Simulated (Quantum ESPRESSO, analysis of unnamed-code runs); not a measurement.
# Cost and accuracy of the highest mode of the displaced atoms of H_i in MgB₂C₂ (Pnnm) (Quantum ESPRESSO)

Aim: to see which settings move the highest mode of the displaced atoms of H_i in MgB₂C₂ (Pnnm) at charge +1, by how much and at what price.

Plane-wave DFT in Quantum ESPRESSO 7.5 at the zone centre of each supercell, on GBRV ultrasoft potentials unless a row says otherwise, each set-up with its own host cell. After a relaxation a few atoms at the defect (those nearest to its light atom or its centre) are displaced by ±0.015 Å, the others held, and the harmonic modes are solved from the forces. Times come from shared hosts of several kinds and count the displaced-atom runs alone. These are calculated values, not measurements.

Starting site of the defect: 7-fold void. In the base set-up the atom that carries the highest mode (H) ends with C at 1.16, B at 1.98, B at 1.98, Mg at 2.12 and Mg at 2.12 Å as nearest neighbours. The structures are local minima reached from one kind of start; other sites or distortions can lie lower, and none is compared here.

**1. Size of the cell**

Images of the defect overlap, and the zone centre samples the host's bands coarsely; both fade as cells grow, though unevenly, since the sampling depends on the cell's shape. All at PBEsol, 45 Ry.

| host atoms (repeat) | highest modes (cm⁻¹) | highest lies on | atoms displaced | wall time × threads | note |
| --- | --- | --- | --- | --- | --- |
| 40 (5.5 Å) | 2715, 1016, 972 | H41, share 0.93 | 4 | 4.3 min × 4 |  |
| 60 (8.3 Å) | 2500, 1035, 1009 | H61, share 0.93 | 4 | 6.3 min × 4 |  |
| 80 (8.5 Å) | 2574, 1009, 1004 | H81, share 0.93 | 4 | 12 min × 4 |  |

Over cells of 40 to 80 atoms the highest mode of the displaced atoms lies between 2500 and 2715 cm⁻¹, ends at 2574 and is still moving by 74 cm⁻¹ between the last two steps. It doesn't move in one direction.

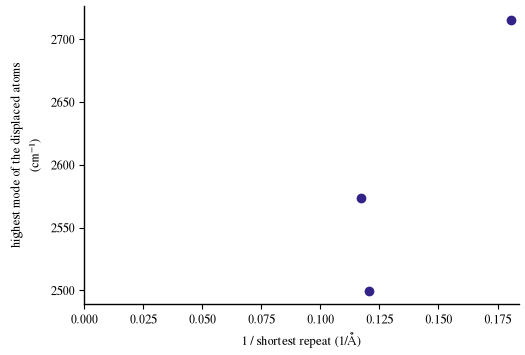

The highest mode of the displaced atoms against the inverse repeat of the cell.

**2. Plane-wave cutoff**

Host cell and all else are run anew at each cutoff; differences of energies settle sooner than total energies. 60 host atoms, PBEsol.

| cutoff (Ry), host volume an atom (Å³) | highest modes (cm⁻¹) | highest lies on | atoms displaced | wall time × threads | note |
| --- | --- | --- | --- | --- | --- |
| 25 (8.22) | 2488, 1125, 1077 | H61, share 0.93 | 4 | 3.5 min × 4 |  |
| 31 (8.95) | 2491, 1051, 1023 | H61, share 0.93 | 4 | 4.2 min × 4 |  |
| 38 (9.15) | 2499, 1035, 1010 | H61, share 0.93 | 4 | 8.2 min × 4 |  |
| 45 (9.15) | 2500, 1035, 1009 | H61, share 0.93 | 4 | 6.3 min × 4 |  |
| 58 (9.16) | 2500, 1034, 1009 | H61, share 0.93 | 4 | 10 min × 4 |  |

Against the cutoff it is within about 10 cm⁻¹ of the last value from 31 Ry on. The lowest cutoff compared, 25 Ry, is off by 12 cm⁻¹. Its host cell is 10 % smaller than at the highest, so the spread mixes the basis error with a changed crystal.

**3. Functional**

Each functional has its own host cell and relaxed structures. 60 host atoms.

| functional | highest modes (cm⁻¹) | highest lies on | atoms displaced | wall time × threads | note |
| --- | --- | --- | --- | --- | --- |
| LDA | 2484, 1052, 1026 | H61, share 0.93 | 4 | 7.3 min × 4 |  |
| PBEsol | 2500, 1035, 1009 | H61, share 0.93 | 4 | 6.3 min × 4 |  |

The functionals span 16 cm⁻¹, from LDA (2484) to PBEsol (2500).

**4. Potentials**

Other sets of potentials, each at the cutoff given and in its own relaxed host cell, with the same functional and 60 host atoms.

| potentials (cutoff in Ry; host volume an atom, Å³) | highest modes (cm⁻¹) | highest lies on | atoms displaced | wall time × threads | note |
| --- | --- | --- | --- | --- | --- |
| PseudoDojo 0.4.1 SR PBEsol standard (84; 9.18) | 2485, 1036, 1009 | H61, share 0.93 | 4 | 10 min × 4 |  |
| GBRV 1.5 (45; 9.15) | 2500, 1035, 1009 | H61, share 0.93 | 4 | 6.3 min × 4 |  |

In the highest mode of the displaced atoms the rows differ by 14 cm⁻¹. The cutoffs of the other sets were not varied, so one may be too low; that error, in the host cell too, is part of the difference.

**5. Summary of results**

```
highest mode of the displaced atoms, largest cell compared (80 atoms, PBEsol) : 2574 cm⁻¹
spread over the cutoffs                                                       : 12 cm⁻¹
spread over these functionals                                                 : 16 cm⁻¹
spread over the potentials at these cutoffs                                   : 14 cm⁻¹
```

**Reading.** Among the rows shown, the highest mode of the displaced atoms spans, largest first: the cell (size and shape) (216 cm⁻¹), the local or semilocal functional (16 cm⁻¹), the potentials with their cutoffs (14 cm⁻¹) and the cutoff (12 cm⁻¹). Each range rests on a few rows, one of which can set it, so near ranges are not ranked by this. Harmonic modes with the far atoms held. The modes aren't set against the host's spectrum here; a mode inside it is discrete only because the far atoms are held.

Measured cost of this study's runs, whether or not they are used above (Quantum ESPRESSO's pw.x), on shared hosts:

| run | level | formula | atoms | charge | k-mesh | cutoff | hardware | runs | wall time |
| --- | --- | --- | --- | --- | --- | --- | --- | --- | --- |
| cell relaxation | PBEsol | MgB2C2 | 10 | 0 | 5×3×7 | 340.1 eV to 1142.9 eV | 4 MPI ranks of Arm Neoverse V1 | 4 | 70 s to 2.5 min each |
| relaxation of atoms | PBEsol | Mg12B24HC24; Mg8B16HC16 | 41 to 61 | +1 | – | 340.1 eV to 1142.9 eV | 4 MPI ranks of Arm Neoverse V1 | 4 | 4.1 to 16 min each |
| SCF | PBEsol | Mg12B24HC24; Mg8B16HC16 | 41 to 61 | +1 | – | 340.1 eV to 1142.9 eV | 4 MPI ranks of Arm Neoverse V1 | 96 | 7.8 to 29 s each |
| cell relaxation | PBEsol | MgB2C2 | 10 | 0 | 5×3×7 | 517 eV | 4 MPI ranks of Arm Neoverse N1 | 1 | 3.3 min |
| relaxation of atoms | PBEsol | Mg12B24HC24 | 61 | +1 | – | 517 eV | 4 MPI ranks of Arm Neoverse N1 | 1 | 13 min |
| SCF | PBEsol | Mg12B24HC24 | 61 | +1 | – | 517 eV | 4 MPI ranks of Arm Neoverse N1 | 24 | 18 to 22 s each |
| cell relaxation | PBEsol | MgB2C2 | 10 | 0 | 5×3×7 | 612.3 eV to 789.1 eV | 4 MPI ranks of Arm Neoverse V2 | 3 | 69 s to 2 min each |
| relaxation of atoms | PBEsol | Mg12B24HC24; Mg16B32HC32 | 61 to 81 | +1 | – | 612.3 eV to 789.1 eV | 4 MPI ranks of Arm Neoverse V2 | 3 | 9.6 to 16 min each |
| SCF | PBEsol | Mg12B24HC24; Mg16B32HC32 | 61 to 81 | +1 | – | 612.3 eV to 789.1 eV | 4 MPI ranks of Arm Neoverse V2 | 72 | 14 to 32 s each |
| cell relaxation | LDA | MgB2C2 | 10 | 0 | 5×3×7 | 612.3 eV | 4 MPI ranks of Arm Neoverse V1 | 1 | 2.5 min |
| relaxation of atoms | LDA | Mg12B24HC24 | 61 | +1 | – | 612.3 eV | 4 MPI ranks of Arm Neoverse V1 | 1 | 12 min |
| SCF | LDA | Mg12B24HC24 | 61 | +1 | – | 612.3 eV | 4 MPI ranks of Arm Neoverse V1 | 24 | 16 to 20 s each |

[Logs are printed without paths, hosts, clocks, repeated set-up lines and the standing remarks that a program may print on its own settings, such as how far it seeks lower states.]

[Hosts, paths, dates, database ids (printed as entryN), source tags and the programs' standing remarks are cut or masked in the printed files.]
